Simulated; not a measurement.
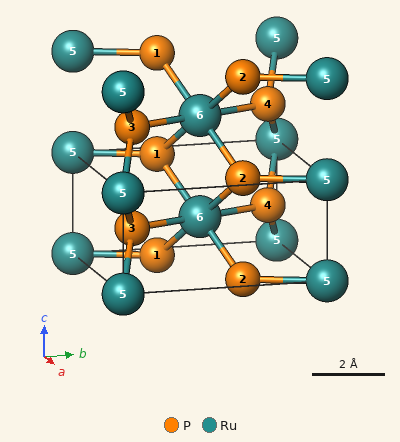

The input geometry (ball-and-stick view of the cell of the calculation, repeated 1 × 1 × 2, seen slightly off an axis; atoms are numbered from 1 in the order of the input). Near neighbours in the crystal (not all of them lie inside the picture): P has 1 P at 2.25 Å and 3 Ru at 2.36 to 2.38 Å; Ru has 6 P at 2.36 to 2.38 Å.

## Single-point calculation of RuP2

The run: single-point calculation of RuP2 (Pnnm, 6 atoms in the cell). Method and program: DFT, PBE, plane waves, PAW, no spin polarisation.

The structure derives from an entry of the Crystallography Open Database. Figures and captions count atoms from 1; the log counts them from 0 in places.

What the program printed
```
scf.n_extra_bands = 15 over 26 filled bands (N_el = 52.0): the run solves 41 bands
Engine: dft, x86_64-unknown-linux-gnu
Pseudopotentials: kind: paw
Pseudopotential: P, paw, valence charge 5, recommended cutoff 420 eV (normal), P.paw
Pseudopotential: Ru, paw, valence charge 16, recommended cutoff 420 eV (normal), Ru.paw
Functional definition: PBE
  parameter kappa = 0.804
  parameter beta = 0.06672455060314922
  exchange = pbe_x(kappa = kappa, mu = beta*pi^2/3)
  correlation = pbe_c(beta = beta)
Crystal: 6 atoms, lattice volume = 88.301 Å³
Basis set: ecut = 420 eV, 1711 PW (Γ), exchange–correlation on 72×80×40 points (8 copies of the dense FFT grid, shifted against one another)
Bands: 41, of which v1, the nominal top of the filled ones, is band 26 counted from 1 (25 counted from 0)
Symmetry: 8 space group operations
Space group: Pnnm (ITA 58), of the structure as read, at distance tolerance 4.5e-5 Å
k-points: 36 of 96
Non-local potential: P, projectors of the file, l = 0: 2, l = 1: 2, l = 2: 2
Non-local potential: Ru, projectors of the file, l = 0: 3, l = 1: 2, l = 2: 2, l = 3: 1
PAW form: soft (Blöchl's): semilocal exchange-correlation on the pseudo side does not see the compensation charge
PAW one-centre angular grid: P, 110 points (default); XC on 64 Gauss nodes
PAW one-centre angular grid: Ru, 590 points (default); XC on 64 Gauss nodes
Initial density: superposition of atomic densities (neutral atoms: chi_scale 0, normalization atom), corrected by the library's trained network
Initial wavefunctions: pseudopotential atomic-orbital guess
Functional: x = pbe(κ = 0.804, μ = 0.2195149727645171), c = pbe(β = 0.06672455060314922)
SCF iter   1: F=—  HF=-14783.875208 eV  |F-HF|=—  |Δ(HF+E_count)|=         —  Δρ=5.05e-3  dr2=2.09e-2  ethr=1.77e-3  ⟨swp⟩=5.0  Hψ=5349  notcnv=0  defer=459
preconditioner: auto → Resta (q_TF=auto, 2.498 Å⁻¹)  ε∞=5.9  [insulator: Δε(μ)=0.580 eV  Ē_g=10.701 eV  n_scr=26 (ndim 8)  ℏωp=23.7 eV  f_vac=0.000  ε∞_Penn≈5.9]
SCF iter   2: F=—  HF=-14783.873050 eV  |F-HF|=—  |Δ(HF+E_count)|=   2.16e-3  Δρ=2.61e-3  dr2=4.28e-3  ethr=4.03e-5  ⟨swp⟩=2.7  Hψ=2530  notcnv=0  defer=468
SCF iter   3: F=—  HF=-14783.872641 eV  |F-HF|=—  |Δ(HF+E_count)|=   4.09e-4  Δρ=1.28e-3  dr2=6.59e-4  ethr=8.24e-6  ⟨swp⟩=2.2  Hψ=1689  notcnv=0  defer=468
SCF iter   4: F=—  HF=-14783.872738 eV  |F-HF|=—  |Δ(HF+E_count)|=   9.72e-5  Δρ=3.09e-4  dr2=4.76e-5  ethr=1.27e-6  ⟨swp⟩=2.2  Hψ=2064  notcnv=0  defer=465
SCF iter   5: F=—  HF=-14783.872788 eV  |F-HF|=—  |Δ(HF+E_count)|=   5.02e-5  Δρ=4.81e-5  dr2=1.61e-6  ethr=9.16e-8  ⟨swp⟩=2.6  Hψ=1839  notcnv=0  defer=444
SCF iter   6: F=-14783.872789 eV  HF=-14783.872789 eV  |F-HF|=2.33e-8  |Δ(HF+E_count)|=   5.67e-7  Δρ=8.22e-6  dr2=4.25e-8  ethr=1.92e-10  ⟨swp⟩=17.0  Hψ=13905  notcnv=0
SCF 1 converged in 6 iterations: F = -14783.872789 eV  dr2 = 4.25e-8
  greatest PAW one-centre occupation: 0.998 electrons in one spin orbital (limit 2), on the Ru atom at site 5 (counted from 0), in its partial waves of l = 0
NSCF: frozen V_eff on 172 k-points
NSCF: frozen V_eff on 80 k-points
SCF converged after 6 iterations
Free energy (F): -14783.872789 eV
Harris-Foulkes:  -14783.872789 eV  (|F-HF|=2.33e-8)
Internal energy: -14783.872789 eV  (E = F + TS)
E sigma→0 (E₀):  -14783.872789 eV
Fermi energy:    13.484974 eV
--- Per-component energies (eV) ---
  E_band       = -259.762251
  E_kinetic    = 1317.180047
  E_local      = -4247.838985  (includes V_loc(G=0)·N_el)
  E_nonlocal   = 818.242410
  E_hartree    = 1526.589360
  E_xc         = -631.188881
  E_vxc        = -727.345001  (∫ρ·V_xc dr)
  E_paw        = -9198.638872  (= ΣΔE_a)
  E_vpaw       = -473.177703  (= ΣTr[D̂ρ^β])
  E_aug_tail   = -0.000351  (compensation charges beyond the density's cutoff)
  E_ewald      = -4368.217516
  E_smearing   = -0.000000  (= −TS)
  E_closure    = 0.000000  (closes the sum)
  Σ components = -14783.872789   (vs F -14783.872789, Δ=0.00e0)
--- Forces (eV/Å), atoms counted from 1 ---
  atom   1  P     -0.00050765     0.00022970     0.00000000
  atom   2  P      0.00050765    -0.00022970     0.00000000
  atom   3  P     -0.00050765    -0.00022970     0.00000000
  atom   4  P      0.00050765     0.00022970     0.00000000
  atom   5  Ru    -0.00000000     0.00000000     0.00000000
  atom   6  Ru     0.00000000     0.00000000     0.00000000
  max |Σ_I F_I| component: 9.47e-30 eV/Å
--- Stress (GPa, compression-positive) ---
       -0.000075       0.000000       0.000000
        0.000000      -0.003100       0.000000
        0.000000       0.000000       0.002273
  P = ⅓ Tr σ = -0.0003 GPa (-0.003 kbar)
--- Band table (eV; the first three rows and the last of 36) ---
  k-point 0: bands = ["-58.7934", "-58.7932", "-28.9347", "-28.9312", "-28.8190", "-28.8179", "-28.6327", "-28.6265", "-0.3523", "1.5145", "3.8746", "4.4424", "7.0468", "8.1386", "8.6648", "9.5059", "9.8753", "10.6786", "10.7200", "11.3109", "11.4437", "11.5097", "12.3600", "12.7508", "12.9557", "13.2121", "14.9808", "16.4909", "16.9106", "17.4545", "18.2066", "19.4108", "20.0552", "20.1178", "20.3651", "21.2170", "22.7992", "23.6046", "23.6937", "23.8627", "24.0742"]
  k-point 1: bands = ["-58.7877", "-58.7875", "-28.9257", "-28.9227", "-28.8881", "-28.8872", "-28.6256", "-28.6202", "0.0841", "1.8758", "4.1122", "4.5835", "7.4903", "8.6812", "9.1333", "9.1594", "9.7936", "10.1707", "10.2849", "11.0952", "11.7537", "12.0267", "12.2834", "12.3387", "12.3994", "12.8265", "14.0711", "14.9321", "16.7907", "17.2766", "18.2997", "18.7555", "18.8271", "20.2110", "20.4291", "21.4690", "23.1819", "23.8901", "24.2014", "24.6957", "25.0535"]
  k-point 2: bands = ["-58.7762", "-58.7761", "-29.0245", "-29.0241", "-28.9076", "-28.9059", "-28.6111", "-28.6080", "1.2931", "2.7304", "4.6420", "4.8515", "8.0918", "8.4030", "8.6044", "9.0097", "9.6857", "10.0654", "10.0944", "10.6475", "11.0015", "11.8457", "12.1106", "12.4767", "12.6148", "12.6576", "14.1940", "14.3205", "16.3318", "16.3890", "16.7017", "18.7061", "18.7220", "19.1103", "19.2788", "21.1275", "22.5721", "22.6303", "23.0341", "23.1429", "23.6921"]
  k-point 35: bands = ["-58.7704", "-58.7704", "-29.0917", "-29.0917", "-28.8981", "-28.8981", "-28.6029", "-28.6029", "2.6537", "2.6537", "5.4770", "5.4770", "7.3784", "7.3784", "8.2318", "8.2318", "9.5191", "9.5191", "10.0352", "10.0352", "11.5829", "11.5829", "12.0318", "12.0318", "13.2214", "13.2214", "15.0176", "15.0176", "16.2601", "16.2601", "18.2251", "18.2251", "18.8013", "18.8013", "20.1653", "20.1653", "20.6709", "20.6709", "21.9786", "21.9786", "23.3463"]
--- Löwdin populations: 6 sites ---
  site symbol       q [e]
     0      P      4.9009
     1      P      4.9009
     2      P      4.9009
     3      P      4.9009
     4     Ru     15.9497
     5     Ru     15.9497
  spilling = 0.009559 (of n_electrons = 52.000000)
--- Bader charges: 6 sites ---
  site symbol  charge [e]  shift [e]
     0      P     -0.0753     0.0020
     1      P     -0.0753     0.0020
     2      P     -0.0753     0.0020
     3      P     -0.0753     0.0020
     4     Ru      0.1506     0.0040
     5     Ru      0.1506     0.0040
  estimated error of the sums over rays = 5.1e-4 e
```

File bader_charges.tsv
```
# site	symbol	x_ang	y_ang	z_ang	partial_charge_e	electrons	volume_ang3	relative_density_drop	shared_charge_e	partial_wave_shift_e
# quadrature_error_electrons = 5.1e-4
0	P	0.8345	2.2058	0.0000	-0.07530	15.07530	14.87	-	-0.07530	0.00201
1	P	4.3041	3.7155	0.0000	-0.07527	15.07527	14.87	-	-0.07527	0.00201
2	P	3.4038	0.7548	1.4510	-0.07530	15.07530	14.87	-	-0.07530	0.00201
3	P	1.7348	5.1665	1.4510	-0.07527	15.07527	14.87	-	-0.07527	0.00201
4	Ru	0.0000	0.0000	0.0000	0.15057	43.84943	14.40	-	0.15057	0.00401
5	Ru	2.5693	2.9607	1.4510	0.15057	43.84943	14.40	-	0.15057	0.00401
```

This output came from the following input.

Input file
```yaml
crystal:
  lattice:
    - [5.1386111886, 0.0, 0.0]
    - [0.0, 5.9213102799, 0.0]
    - [0.0, 0.0, 2.9020441288]
  atoms:
    - { symbol: P, position: [0.1624051049, 0.3725259546, 0.0] }
    - { symbol: P, position: [0.8375948951, 0.6274740454, 0.0] }
    - { symbol: P, position: [0.6624051049, 0.1274740454, 0.5] }
    - { symbol: P, position: [0.3375948951, 0.8725259546, 0.5] }
    - { symbol: Ru, position: [0.0, 0.0, 0.0] }
    - { symbol: Ru, position: [0.5, 0.5, 0.5] }
basis:
  ecutwfc: 420
kpoints:
  mp_grid: { grid: [4, 4, 6] }
  band_path:
    path:
      - [[0.0, 0.0, 0.0], [0.5, 0.0, 0.0], [0.5, 0.5, 0.0], [0.0, 0.5, 0.0], [0.0, 0.0, 0.0], [0.0, 0.0, 0.5], [0.5, 0.0, 0.5], [0.5, 0.5, 0.5], [0.0, 0.5, 0.5], [0.0, 0.0, 0.5]]
      - [[0.5, 0.0, 0.0], [0.5, 0.0, 0.5]]
      - [[0.0, 0.5, 0.0], [0.0, 0.5, 0.5]]
      - [[0.5, 0.5, 0.0], [0.5, 0.5, 0.5]]
    npoints: 14
hamiltonian:
  xc: pbe
scf:
  occupations: { method: fixed }
  n_extra_bands: 15
output:
  forces: true
  stress: true
  eigenvalues: true
  populations: true
  dos: { projected: true, de: 0.02, nscf_kmesh: { grid: [6, 6, 9] } }
  bader: true
  write_density: true
  write_potential: true
  elf: true
  volumetric_format: npy
```

Command:
```bash
dft run input.yaml --threads 1 --pin off --max-ram 2560MiB --backend cpu --events-out ev --progress --plain --runs-dir out
```

Results in brief

```csv
quantity,value
outcome,converged
space group (tolerance 0.01 Å),Pnnm (58)
electrons treated,52
free energy,−14783.8728 eV
Fermi energy,13.485 eV
gap on the k-point mesh,0.59 eV
gap on the band path,0.49 eV
pressure,0.00 GPa
largest force (length of the vector),0.001 eV/Å
hardware,"1 thread of Intel Xeon @ 2.50GHz (Skylake/Cascade Lake), 189 GiB of memory available, shared host"
wall time,3.1 min
peak memory,0.57 GiB
```

Remarks

These settings are looser than, or depart from, a standard set-up, so the numbers are not reference values for this system.
